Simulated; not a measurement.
**Single-point calculation of CH6ClFGe**

The run: single-point calculation of CH6ClFGe. Method and program: RKS PBE0-D4/def2-TZVPP.

The geometry is the product side of a reaction. The reaction was set up to form Ge1–F7 and Cl2–H6 and to break Ge1–Cl2 and H6–F7 (atoms counted from 1 in the order of the input); sticks are drawn by distance alone. The geometry comes from this level: PBE0-D4/def2-TZVP.

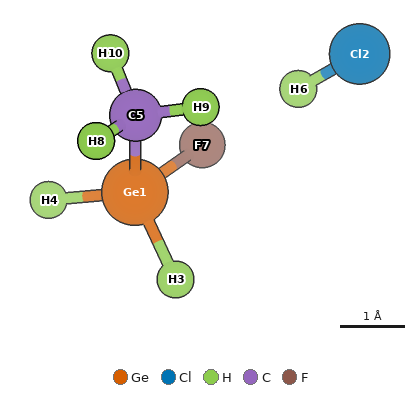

Fig. 1: The input geometry (ball-and-stick view, seen at a tilt; atoms are numbered from 1 in the order of the input). Sticks mark near contacts.

### Results in brief

- outcome: converged
- total energy: −72881.0170 eV
- mean-field energy: −72880.8731 eV
- dispersion energy: −0.1439 eV
- SCF solution under orbital rotations: stable
- HOMO: −8.87 eV
- LUMO: −0.14 eV
- hardware: 8 threads of Arm Neoverse V1, 23 GiB of memory available, shared host
- wall time: 1.8 s (CPU time 12 s)
- peak memory: 0.65 GiB

### Input file
```yaml
crystal:
  periodic: [false, false, false]
  atoms:
    - {symbol: Ge, position_ang: [-0.976531, 0.633045, -0.094754]}
    - {symbol: Cl, position_ang: [2.127953, -1.393500, -1.932024]}
    - {symbol: H, position_ang: [-2.111908, -0.209189, -0.692424]}
    - {symbol: H, position_ang: [-1.444839, 2.038233, 0.308219]}
    - {symbol: C, position_ang: [0.077923, -0.278811, 1.242530]}
    - {symbol: H, position_ang: [1.365783, -0.348427, -1.877151]}
    - {symbol: F, position_ang: [0.119439, 0.920774, -1.454593]}
    - {symbol: H, position_ang: [-0.541103, -0.510782, 2.111274]}
    - {symbol: H, position_ang: [0.476400, -1.206038, 0.830078]}
    - {symbol: H, position_ang: [0.906883, 0.354696, 1.558746]}
basis:
  gaussian: {orbitals: def2-TZVPP}
hamiltonian: {xc: pbe0, dispersion: d4}
output: {orbitals: {seedname: orbitals}}
```

Run as:
```bash
dft run in.yaml --threads 8 --pin off --events-out ev --progress --plain --max-ram 19148MiB
```

### What the program printed
```
Functional definition: PBE0
  name "PBE0"
  cite "Adamo & Barone, J. Chem. Phys. 110, 6158 (1999) doi:10.1063/1.478522"
  cite "Perdew, Burke & Ernzerhof, Phys. Rev. Lett. 77, 3865 (1996) doi:10.1103/PhysRevLett.77.3865"
  parent pbe
  parameter a = 0.25
  parameter kappa = 0.804
  parameter beta = 0.06672455060314922
  exchange = (1 - a)*pbe_x(kappa = kappa, mu = beta*pi^2/3) + a*exact_x
  correlation = pbe_c(beta = beta)
1416 factors; their error is unknown
mean field evaluation 1: about -72874.3298 eV, gradient 5.8e1 eV
mean field evaluation 2: about -72870.1705 eV, gradient 7.5e1 eV
mean field evaluation 4: about -72880.5386 eV, gradient 3.8e0 eV
mean field evaluation 8: about -72880.5644 eV, gradient 3.7e-2 eV
mean field evaluation 16: about -72880.8731 eV, gradient 2.8e-5 eV
mean field -72880.87305200 eV, -2678.3226842308 hartree, gradient 2.8e-5 eV, S^2 0.000000; 0 other end points of the search recorded, 0 dependent functions left out
reference -72880.87308447 eV, -2678.3226854240 hartree; 35, 35 occupied and 201, 201 virtual orbitals, 1416 factors
Total energy: -72881.01700061 eV, -2678.3279742450 hartree
```

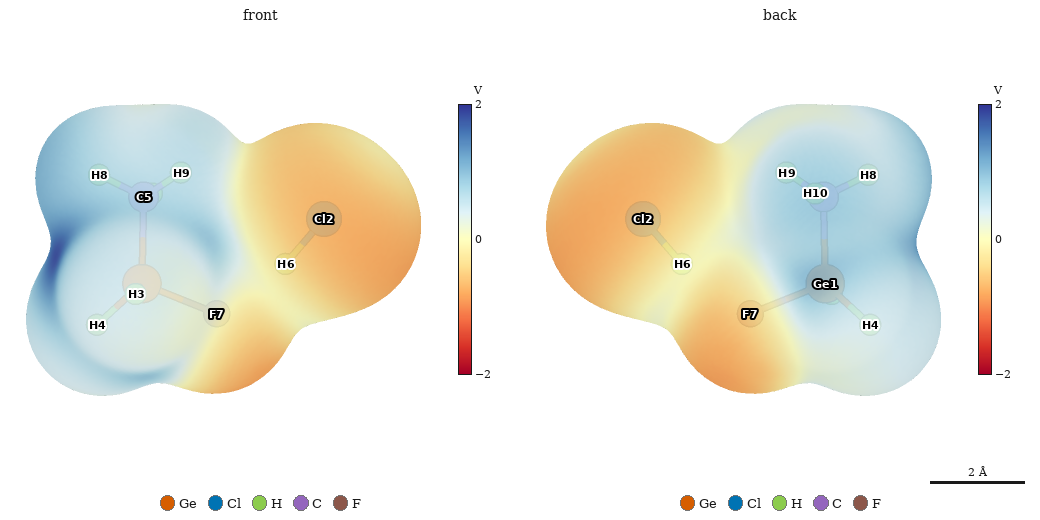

Fig. 2: The molecular electrostatic potential painted on the density surface at 0.001 e/bohr³, seen at a tilt and from behind; red is negative and blue positive.

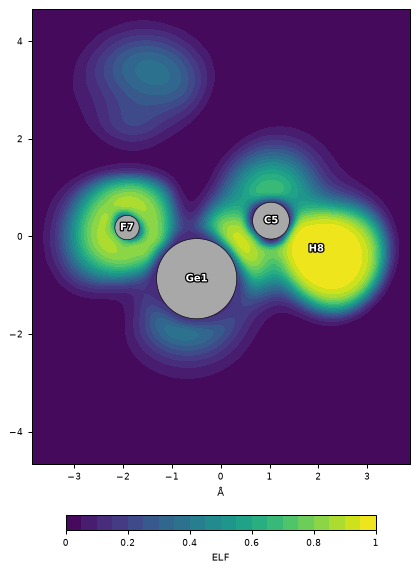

Fig. 3: Electron localisation function on the plane of atoms C5, Ge1 and F7. Grey discs, where drawn, cover atomic cores. Ge–F (1.77 Å): the ELF peaks at about 0.80 in the valence shell of F, 0.5 Å from its nucleus, and is about 0.25 at the midpoint. C–Ge (1.93 Å): the ELF peaks at about 0.90 between the atoms (localised, shared-pair bonding).

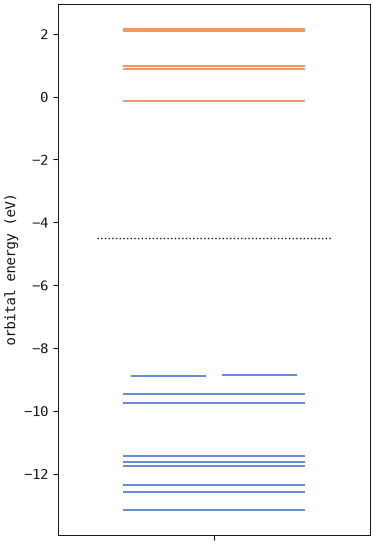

Fig. 4: Orbital energies near the frontier; the dotted line parts filled from empty levels, and levels within 0.02 eV of each other stand side by side. Highest filled −8.87 eV, lowest empty −0.14 eV, 8.73 eV apart.
